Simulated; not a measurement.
# Formation energy of V_F in MgF₂

An F vacancy (V_F) in MgF₂ (P4₂/mnm), in a supercell of 72 atoms, by PBEsol. Zero on the horizontal axis is the valence edge.

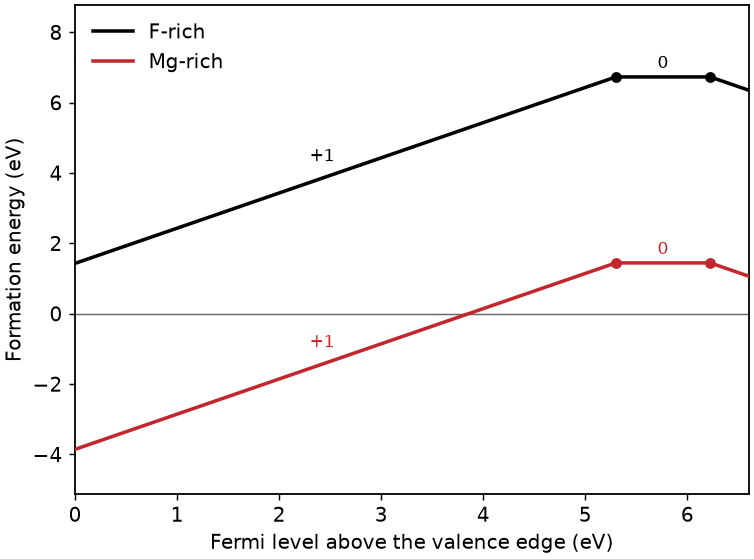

From the valence edge to the conduction edge the lowest charge state goes +1 → 0 → −1. The transition levels are ε(+1/0) = 5.30 eV and ε(0/−1) = 6.22 eV, counted from the valence edge. Going from F-rich to Mg-rich conditions lowers all formation energies by 5.29 eV and leaves the transition levels where they are. Under Mg-rich conditions the energy falls below zero for some positions of the Fermi level, where the crystal would take up the defect by itself. Each limit is set by that element alone; where another compound of these elements is stable, the true range is narrower. Charge states from +1 to −1 were run. Charged states carry corrections for the periodic images and the potential's zero, of up to 0.43 eV. PBEsol gives a gap of 6.60 eV, probably less than the measured one, and it can misplace deep levels by an eV or more.

Unless a measurement is named, the values are calculated.

Wall times in the study that this comes from, which may hold more runs than are used here, all on 4 threads of Arm Neoverse V1, shared host:

| run | level | formula | atoms | charge | k-mesh | cutoff | runs | wall time |
| --- | --- | --- | --- | --- | --- | --- | --- | --- |
| relaxation of atoms | PBEsol | Mg24F47 | 71 | -1 | 1×1×1 | 420 eV | 1 | 89 s |
| relaxation of atoms | PBEsol, spin-polarised | Mg24F47 | 71 | 0 | 1×1×1 | 420 eV | 1 | 1.7 min |
| relaxation of atoms | PBEsol | Mg24F47 | 71 | +1 | 1×1×1 | 420 eV | 1 | 60 s |
| relaxation of atoms | PBEsol | MgF2 | 18 | 0 | 2×2×1 | 420 eV | 1 | 3 s |
| SCF and bands | PBEsol | MgF2 | 6 | 0 | 6×6×9 | 420 eV | 2 | 3 to 3.1 s each |
| SCF, from a saved state | PBEsol | Mg24F47 | 71 | -1 | 2×2×2 | 420 eV | 1 | 86 s |
| SCF, from a saved state | PBEsol, spin-polarised | Mg24F47 | 71 | 0 | 2×2×2 | 420 eV | 2 | 3.3 to 3.4 min each |
| SCF and fields at the nuclei, from a saved state | PBEsol, spin-polarised | Mg24F47 | 71 | 0 | 2×2×2 | 420 eV | 1 | 3 min |
| SCF, from a saved state | PBEsol | Mg24F47 | 71 | +1 | 2×2×2 | 420 eV | 1 | 81 s |
| SCF | PBEsol | MgF2 | 18 | 0 | 4×4×2 | 420 eV | 1 | 1.6 s |
| place-levels (post-processing) | PBEsol | Mg24F47 | 71 | 0 | – | – | 1 | 0.37 s |

Each time is that of one step. Some steps read the files of earlier runs, which need not all be listed here.
